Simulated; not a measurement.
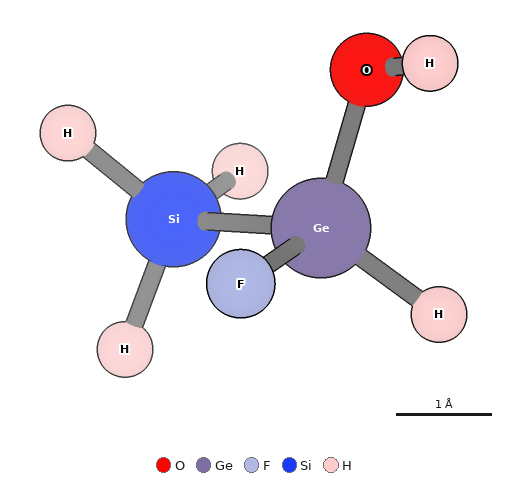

**Figure 1.** The structure (ball-and-stick view, seen at a tilt). Sticks mark near contacts.

**Single-point calculation, with input and output: GeSiH₅OF**

- system: GeSiH₅OF, SMILES [OH][GeH]([F])[SiH3]
- method: RKS SPW92 (LDA)/def2-TZVPP

The geometry comes from this level: PBE0-D4/def2-TZVP.

Input
```yaml
crystal:
  periodic: [false, false, false]
  atoms:
    - {symbol: O, position_ang: [-0.798026, 0.416757, 1.786092]}
    - {symbol: Ge, position_ang: [-0.741836, 0.451231, 0.017481]}
    - {symbol: F, position_ang: [-0.479163, 2.117067, -0.444668]}
    - {symbol: Si, position_ang: [1.166849, -0.812964, -0.638445]}
    - {symbol: H, position_ang: [-1.565767, 0.863053, 2.151910]}
    - {symbol: H, position_ang: [-2.130732, 0.122278, -0.568261]}
    - {symbol: H, position_ang: [1.310790, -0.720791, -2.112936]}
    - {symbol: H, position_ang: [0.962770, -2.229249, -0.242871]}
    - {symbol: H, position_ang: [2.363615, -0.253681, 0.034600]}
basis:
  gaussian: {orbitals: def2-TZVPP}
hamiltonian: {xc: lda}
output: {orbitals: {seedname: orbitals}}
```

Hardware: 4 threads of Arm Neoverse V1, 23 GiB of memory available, shared host.

Run as:
```bash
dft run in.yaml --threads 4 --pin off --events-out ev --progress --plain --max-ram 10444MiB
```

Log
```
Functional definition: SPW92
  name "SPW92"
  cite "Dirac, Proc. Camb. Phil. Soc. 26, 376 (1930) doi:10.1017/S0305004100016108"
  cite "Slater, Phys. Rev. 81, 385 (1951) doi:10.1103/PhysRev.81.385"
  cite "Perdew & Wang, Phys. Rev. B 45, 13244 (1992) doi:10.1103/PhysRevB.45.13244"
  exchange = slater_x
  correlation = pw_c
1248 factors; their error is unknown
mean field evaluation 1: about -69086.4077 eV, gradient 7.6e1 eV
mean field evaluation 2: about -69024.9781 eV, gradient 1.9e2 eV
mean field evaluation 4: about -69094.2501 eV, gradient 2.3e1 eV
mean field evaluation 8: about -69094.9720 eV, gradient 1.4e-1 eV
mean field evaluation 16: about -69094.9400 eV, gradient 7.3e-5 eV
mean field -69094.93999470 eV, -2539.1922105726 hartree, gradient 8.4e-5 eV, S^2 0.000000; 0 other end points of the search recorded, 0 dependent functions left out
reference -69094.94003428 eV, -2539.1922120274 hartree; 34, 34 occupied and 188, 188 virtual orbitals, 1248 factors
Total energy: -69094.94003428 eV, -2539.1922120274 hartree
```

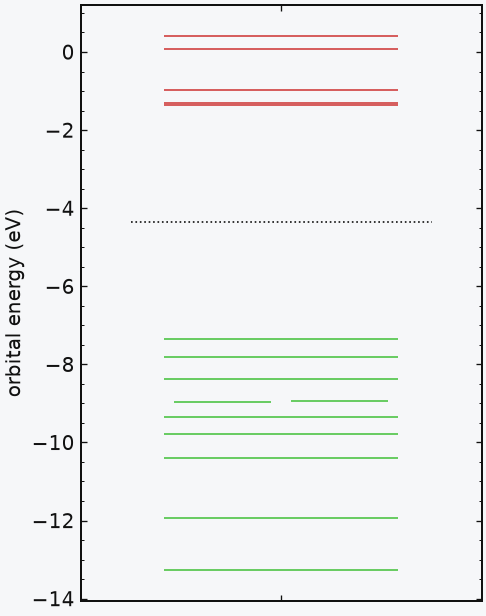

**Figure 2.** Orbital energies near the frontier; the dotted line parts filled from empty levels, and levels within 0.02 eV of each other stand side by side. Highest filled −7.35 eV, lowest empty −1.35 eV, 6.00 eV apart.

Results in brief

```csv
quantity,value
outcome,converged
total energy,−69094.9400 eV
SCF solution under orbital rotations,stable
HOMO,−7.35 eV
LUMO,−1.35 eV
wall time,1.1 s (CPU time 3.5 s)
peak memory,0.27 GiB
```
